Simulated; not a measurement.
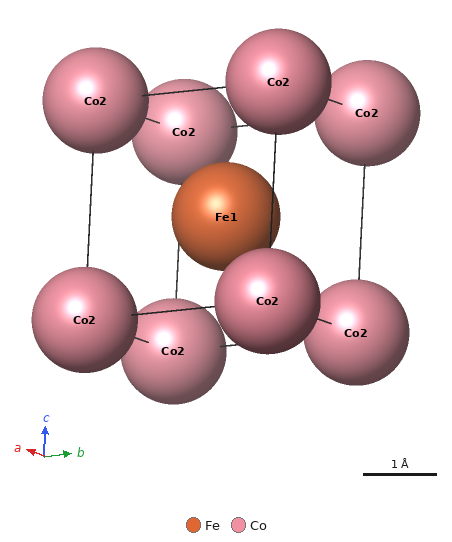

*The input geometry (spheres-only view of the cell of the calculation, set on other vectors, seen at an oblique angle; atoms are numbered from 1 in the order of the input). An atom can appear more than once, as a periodic image.*

# Single-point calculation of FeCo

The run: single-point calculation of FeCo (P2/m, 2 atoms in the cell). Method and program: DFT PBE, scalar-relativistic, plane waves, PAW, PAW set soft_1, spin-polarised.

The structure derives from an entry of the Crystallography Open Database. Figures and captions count atoms from 1; the log counts them from 0 in places.

The input:
```yaml
crystal:
  lattice:
    - [2.5599814374, -0.142221191, 0.0]
    - [-0.142221191, 3.1288662012, 0.0]
    - [0.0, 0.0, 2.8444238193]
  atoms:
    - { symbol: Fe, position: [0.5, 0.5, 0.5], spin: 3.09 }
    - { symbol: Co, position: [0.0, 0.0, 0.0], spin: 2.01 }
basis:
  ecutwfc: 520.0
kpoints:
  mp_grid: { grid: [16, 16, 16] }
hamiltonian:
  xc: pbe
  pseudopotentials: { kind: paw, paw: { folder: soft_1 } }
scf:
  occupations: { method: gaussian, width: 0.15 }
output:
  forces: true
  stress: true
  eigenvalues: true
  populations: true
  write_density: true
  write_potential: true
  elf: true
  volumetric_format: npy
magnetization:
  spin_polarized: true
```

Hardware: 2 threads of Arm Neoverse N1, 98 GiB of memory available, shared host.

Launch command:
```bash
dft run input.yaml --threads 2 --pin off --max-ram 4096MiB --backend cpu --events-out ev --progress --plain --runs-dir out
```

Log:
```
Engine: dft, aarch64-unknown-linux-gnu
Pseudopotentials: kind: paw
Pseudopotential: Fe, paw, valence charge 16, recommended cutoff 420 eV (normal), [file]
Pseudopotential: Co, paw, valence charge 17, recommended cutoff 420 eV (normal), [file]
Functional definition: PBE
  parameter kappa = 0.804
  parameter beta = 0.06672455060314922
  exchange = pbe_x(kappa = kappa, mu = beta*pi^2/3)
  correlation = pbe_c(beta = beta)
Crystal: 2 atoms, lattice volume = 22.726 Å³
Basis set: ecut = 520 eV, 603 PW (Γ), exchange–correlation on 40×48×48 points (8 copies of the dense FFT grid, shifted against one another)
Bands: 24, of which v1, the nominal top of the filled ones, is band 17 counted from 1 (16 counted from 0)
Symmetry: 4 space group operations
Space group: P2/m (ITA 10), of the structure as read, at distance tolerance 2.8e-5 Å
Magnetic group: BNS 10.42 (UNI 49), of the structure as read, at distance tolerance 2.8e-5 Å
k-points: 1170 of 4096
Non-local potential: Fe, projectors of the file, l = 0: 3, l = 1: 2, l = 2: 3, l = 3: 1
Non-local potential: Co, projectors of the file, l = 0: 3, l = 1: 2, l = 2: 3, l = 3: 1
PAW form: soft (Blöchl's): semilocal exchange-correlation on the pseudo side does not see the compensation charge
PAW one-centre angular grid: Fe, 590 points (default); XC on 64 Gauss nodes
PAW one-centre angular grid: Co, 590 points (default); XC on 64 Gauss nodes
Initial density: superposition of atomic densities (chi_scale 0.1, normalization cell)
Starting moments: Σ|m| = 5.1 μB on 2 of 2 sites
Initial wavefunctions: pseudopotential atomic-orbital guess
Functional: x = pbe(κ = 0.804, μ = 0.2195149727645171), c = pbe(β = 0.06672455060314922)
SCF iter   1: F=—  HF=-9606.039020 eV  |F-HF|=—  |Δ(HF+E_count)|=         —  Δρ=6.63e-2 (↑5.11e-2 ↓6.63e-2)  dr2=1.86e0  dr2_m=1.26e-1  M=4.507 μB ∫|m|=4.595 μB  β_m=0.30  ethr=3.10e-3  ⟨swp⟩=5.2  Hψ=209489  notcnv=0
Mixer restart at iter 1: flushing history
preconditioner: auto → none  [metal: Δε(μ)=0.001 eV  Ē_g=9.957 eV  σ=0.150 eV  W_gap=0.01  n_scr=6 (ndim 8)  ℏωp=32.1 eV  f_vac=0.000  D(μ)=2.05/eV (n_scr^D=28)  sad-step TF]
SCF iter   2: F=—  HF=-9605.368773 eV  |F-HF|=—  |Δ(HF+E_count)|=   6.70e-1  Δρ=3.18e-2 (↑1.92e-2 ↓3.18e-2)  dr2=1.96e-1  dr2_m=7.60e-2  M=4.575 μB ∫|m|=4.698 μB  β_m=0.35  ethr=3.10e-3  ⟨swp⟩=2.7  Hψ=101023  notcnv=0  defer=4583
SCF iter   3: F=—  HF=-9605.846954 eV  |F-HF|=—  |Δ(HF+E_count)|=   4.78e-1  Δρ=1.96e-2 (↑1.96e-2 ↓1.53e-2)  dr2=5.14e-2  dr2_m=3.81e-2  M=4.539 μB ∫|m|=4.699 μB  β_m=0.43  ethr=5.95e-4  ⟨swp⟩=2.4  Hψ=84725  notcnv=0  defer=4589
SCF iter   4: F=—  HF=-9606.222905 eV  |F-HF|=—  |Δ(HF+E_count)|=   3.76e-1  Δρ=2.82e-2 (↑1.91e-2 ↓2.82e-2)  dr2=2.96e-1  dr2_m=1.84e-2  M=4.475 μB ∫|m|=4.657 μB  β_m=0.38  ethr=1.56e-4  ⟨swp⟩=2.3  Hψ=105986  notcnv=0  defer=4589
SCF iter   5: F=—  HF=-9606.426447 eV  |F-HF|=—  |Δ(HF+E_count)|=   2.04e-1  Δρ=1.18e-2 (↑9.86e-3 ↓1.18e-2)  dr2=5.23e-2  dr2_m=4.94e-3  M=4.444 μB ∫|m|=4.648 μB  β_m=0.69  ethr=1.56e-4  ⟨swp⟩=2.0  Hψ=99791  notcnv=0  defer=4611
SCF iter   6: F=—  HF=-9606.553638 eV  |F-HF|=—  |Δ(HF+E_count)|=   1.27e-1  Δρ=2.44e-3 (↑8.75e-4 ↓2.44e-3)  dr2=6.93e-4  dr2_m=4.78e-4  M=4.389 μB ∫|m|=4.625 μB  β_m=0.63  ethr=1.56e-4  ⟨swp⟩=2.0  Hψ=95281  notcnv=0  defer=4626
SCF iter   7: F=—  HF=-9606.555067 eV  |F-HF|=—  |Δ(HF+E_count)|=   1.43e-3  Δρ=1.47e-3 (↑9.06e-4 ↓1.47e-3)  dr2=2.94e-4  dr2_m=2.34e-4  M=4.382 μB ∫|m|=4.621 μB  β_m=0.82  ethr=2.10e-6  ⟨swp⟩=2.2  Hψ=97096  notcnv=0  defer=4625
SCF iter   8: F=—  HF=-9606.555319 eV  |F-HF|=—  |Δ(HF+E_count)|=   2.51e-4  Δρ=2.76e-4 (↑2.54e-4 ↓2.76e-4)  dr2=3.85e-5  dr2_m=3.74e-7  M=4.378 μB ∫|m|=4.620 μB  β_m=0.77  ethr=8.92e-7  ⟨swp⟩=2.1  Hψ=71234  notcnv=0  defer=4625
SCF iter   9: F=—  HF=-9606.555312 eV  |F-HF|=—  |Δ(HF+E_count)|=   6.34e-6  Δρ=3.33e-5 (↑3.33e-5 ↓1.32e-5)  dr2=1.19e-7  dr2_m=6.47e-8  M=4.378 μB ∫|m|=4.620 μB  β_m=0.88  ethr=1.17e-7  ⟨swp⟩=2.3  Hψ=77016  notcnv=0  defer=4625
SCF iter  10: F=—  HF=-9606.555312 eV  |F-HF|=—  |Δ(HF+E_count)|=   2.17e-8  Δρ=1.49e-5 (↑5.73e-6 ↓1.49e-5)  dr2=4.27e-8  dr2_m=1.42e-8  M=4.378 μB ∫|m|=4.620 μB  β_m=0.89  ethr=3.60e-10  ⟨swp⟩=2.0  Hψ=92563  notcnv=0  defer=4625
SCF iter  11: F=-9606.555312 eV  HF=-9606.555312 eV  |F-HF|=7.09e-8  |Δ(HF+E_count)|=   9.86e-9  Δρ=1.62e-5 (↑3.49e-6 ↓1.62e-5)  dr2=7.71e-8  dr2_m=1.11e-8  M=4.378 μB ∫|m|=4.620 μB  ethr=1.29e-10  ⟨swp⟩=9.6  Hψ=335397  notcnv=0
SCF 1 converged in 11 iterations: F = -9606.555312 eV  dr2 = 7.71e-8
  greatest PAW one-centre occupation: 1.001 electrons in one spin orbital (limit 2), on the Co atom at site 1 (counted from 0), in its partial waves of l = 1
```

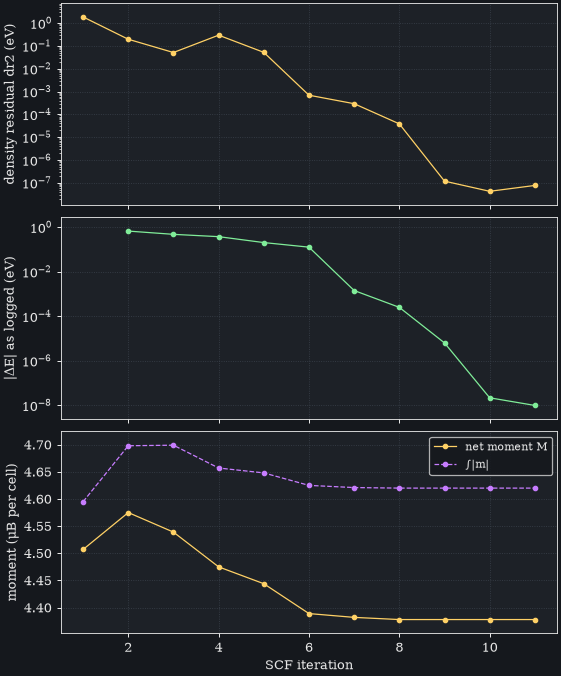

*Convergence of the self-consistent field: density residual dr2, size of the energy change and magnetic moment against the SCF iteration.*

The residual comes down, with one marked jump up, by a factor of about 6, at step 4. The net moment goes from 4.5 to 4.4 μB per cell.

```
SCF converged after 11 iterations
Magnetization: 4.3783 μB (18.6891 up, 14.3109 down)
Absolute magnetization: 4.6219 μB (∫|ρ↑−ρ↓|, with the PAW one-centre terms)
Spin contamination: 0.0733 ħ² per cell (⟨S²⟩ above its minimum at these occupations)
Per-site moments (μB) at R_I (Å): [(2.705819620878082, 0.9860467138405762), (1.7499503520374737, 0.9860467138405762)]
Free energy (F): -9606.555312 eV
Harris-Foulkes:  -9606.555312 eV  (|F-HF|=7.09e-8)
Internal energy: -9606.534611 eV  (E = F + TS)
E sigma→0 (E₀):  -9606.544962 eV
Entropy (-TS):   -0.020701 eV (-10.350 meV/atom)
Fermi energy:    18.389768 eV
--- Per-component energies (eV) ---
  E_band       = -472.584278
  E_kinetic    = 621.092777
  E_local      = -4852.370716  (includes V_loc(G=0)·N_el)
  E_nonlocal   = 726.313468
  E_hartree    = 2087.290440
  E_xc         = -202.551212
  E_vxc        = -260.395097  (∫ρ·V_xc dr)
  E_paw        = -2954.971518  (= ΣΔE_a)
  E_vpaw       = -881.805098  (= ΣTr[D̂ρ^β])
  E_aug_tail   = -0.000881  (compensation charges beyond the density's cutoff)
  E_ewald      = -5031.336970
  E_smearing   = -0.020701  (= −TS)
  E_closure    = -0.000000  (closes the sum)
  Σ components = -9606.555312   (vs F -9606.555312, Δ=0.00e0)
--- Forces (eV/Å), atoms counted from 1 ---
  atom   1  Fe     0.00000000     0.00000000     0.00000000
  atom   2  Co     0.00000000     0.00000000     0.00000000
  max |Σ_I F_I| component: 0.00e0 eV/Å
--- Stress (GPa, compression-positive) ---
       15.310328      10.989535       0.000000
       10.989553      -2.174261       0.000000
        0.000000       0.000000       0.604719
  P = ⅓ Tr σ = 4.5803 GPa (45.803 kbar)
--- Band table (eV; the first three rows and the last of 2340) ---
  k-point 0 ↑: bands = ["-77.8061", "-70.3001", "-41.1644", "-41.0844", "-40.8738", "-36.3417", "-36.3333", "-36.2053", "9.3782", "12.9264", "13.3585", "14.9086", "15.5131", "16.1941", "16.3028", "16.9134", "17.3972", "17.7389", "18.1726", "24.2918", "27.4735", "31.0754", "32.1027", "34.3226"]
  k-point 1 ↑: bands = ["-77.8059", "-70.2999", "-41.1641", "-41.0858", "-40.8736", "-36.3417", "-36.3358", "-36.2052", "9.4579", "12.9655", "13.3832", "14.9122", "15.5315", "16.1889", "16.2921", "16.9076", "17.3532", "17.7185", "18.0767", "24.4738", "26.8768", "31.1577", "32.2296", "34.8665"]
  k-point 2 ↑: bands = ["-77.8056", "-70.2994", "-41.1633", "-41.0897", "-40.8732", "-36.3428", "-36.3418", "-36.2050", "9.6944", "13.0788", "13.4550", "14.9248", "15.5839", "16.1753", "16.2559", "16.8964", "17.2239", "17.6579", "17.8272", "24.9846", "25.5374", "31.2969", "32.6034", "36.0755"]
  k-point 1169 ↓: bands = ["-75.6379", "-67.0859", "-39.0220", "-38.9839", "-38.9768", "-33.3349", "-33.2427", "-33.2130", "15.6067", "15.8753", "15.9570", "16.2145", "16.2498", "16.6544", "18.8830", "19.3957", "19.8746", "20.3085", "26.1809", "26.4820", "26.6482", "27.1436", "28.1713", "28.4970"]
--- Löwdin populations: 2 sites ---
  site symbol       q [e]    m [muB]
     0     Fe     15.7587     2.7780
     1     Co     16.7746     1.7389
  spilling = 0.014142 (of n_electrons = 33.000000)
```

File populations.tsv:
```
# site	symbol	l	j	q_up	q_dn
# orbitals = lowdin
# n_electrons = 33.000000
# spilling = 0.014142
0	Fe	0_3S	-	0.992539	0.993061
0	Fe	0_4S	-	0.476497	0.496673
0	Fe	1_3P	-	2.998247	2.997941
0	Fe	2_3D	-	4.801069	2.002645
1	Co	0_3S	-	0.998829	0.998902
1	Co	0_4S	-	0.461582	0.495105
1	Co	1_3P	-	2.998458	2.997799
1	Co	2_3D	-	4.797894	3.026064
```

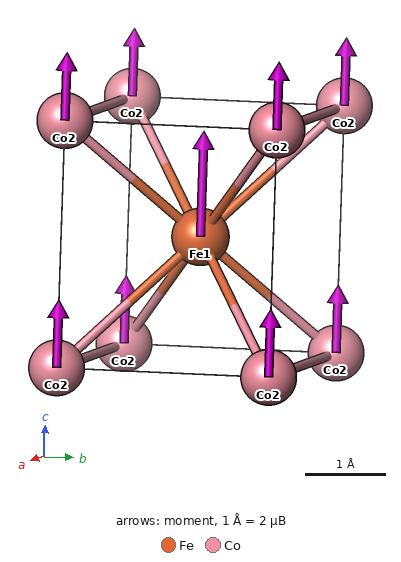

*Magnetic moments of the sites as pink arrows (ball-and-stick view of the cell of the calculation, set on other vectors, seen slightly off an axis; atoms are numbered from 1 in the order of the input); small moments hardly show. The run is collinear, so the axis drawn is arbitrary.*

Site moments: Fe1 (2.71 μB); Co2 (1.75 μB). They are counted near the atoms and needn't add up to the moment of the cell.

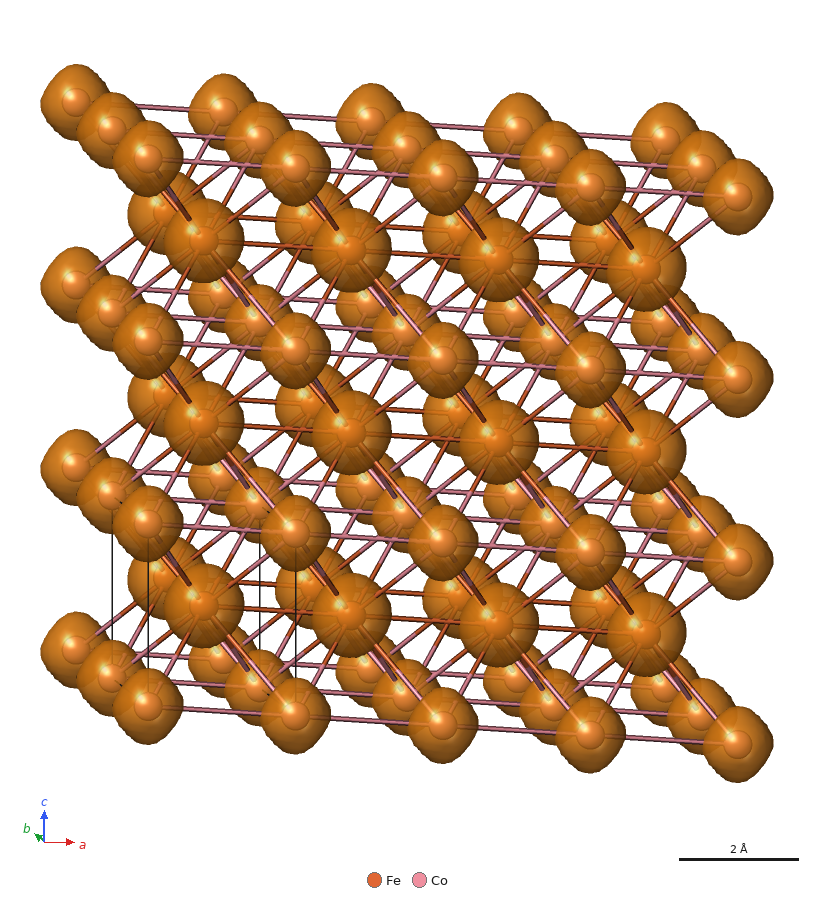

*Isosurfaces of the magnetisation density (up minus down) at +0.5 (orange) and −0.5 e/Å³ (purple), seen slightly off an axis. Sticks mark near contacts. The outline is the cell set on symmetry axes.*

The cell of the calculation (2 atoms) carries 4.4 μB net. Only one sign reaches the isovalue. The fields are those of the smooth PAW valence density.

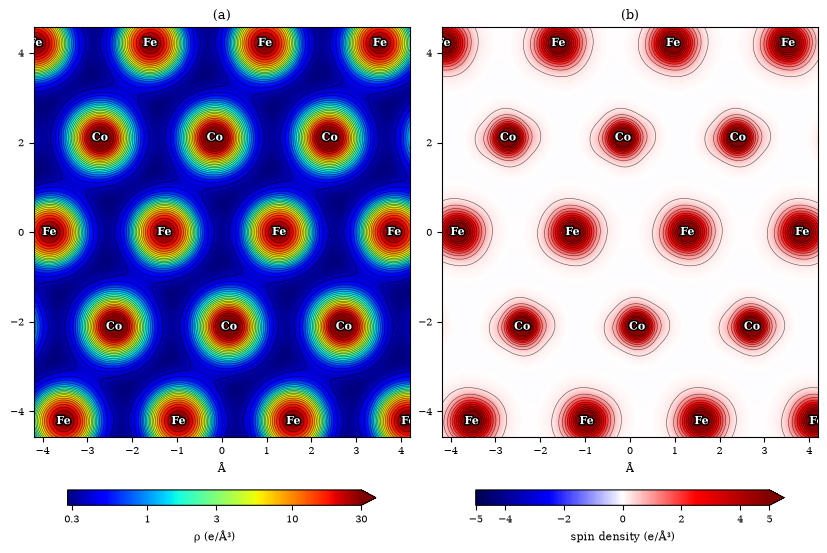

*(a) valence charge density (pseudo); (b) spin density on the (011̄) plane of the conventional cell.*

The section cuts through Fe and Co sites. Fe–Co (2.39 Å): the density is about 0.39 e/Å³ at the midpoint. Fe–Fe (2.56 Å): ρ at the midpoint is about 0.3 e/Å³. Co–Co (2.56 Å): the density is about 0.31 e/Å³ at the midpoint. Fe–Co (2.55 Å): ρ at the midpoint is about 0.31 e/Å³. Away from the nuclei the density in this plane falls to 0.28 e/Å³ at its lowest. The cell of the calculation (2 atoms) carries 4.4 μB net.

Results in brief:

```json
{"quantity": "outcome", "value": "converged"}
{"quantity": "space group (tolerance 0.01 Å)", "value": "P2/m (10)"}
{"quantity": "electrons treated", "value": "33"}
{"quantity": "free energy", "value": "−9606.5553 eV"}
{"quantity": "Fermi energy", "value": "18.390 eV"}
{"quantity": "gap on the k-point mesh", "value": "none (metallic)"}
{"quantity": "net moment of the cell", "value": "4.38 μB"}
{"quantity": "integrated absolute moment", "value": "4.62 μB"}
{"quantity": "pressure", "value": "4.58 GPa"}
{"quantity": "largest force (length of the vector)", "value": "under 0.001 eV/Å"}
{"quantity": "wall time", "value": "2.4 min (CPU time 4.6 min)"}
{"quantity": "peak memory", "value": "1.4 GiB"}
```

The electronic state found may not be the lowest one.
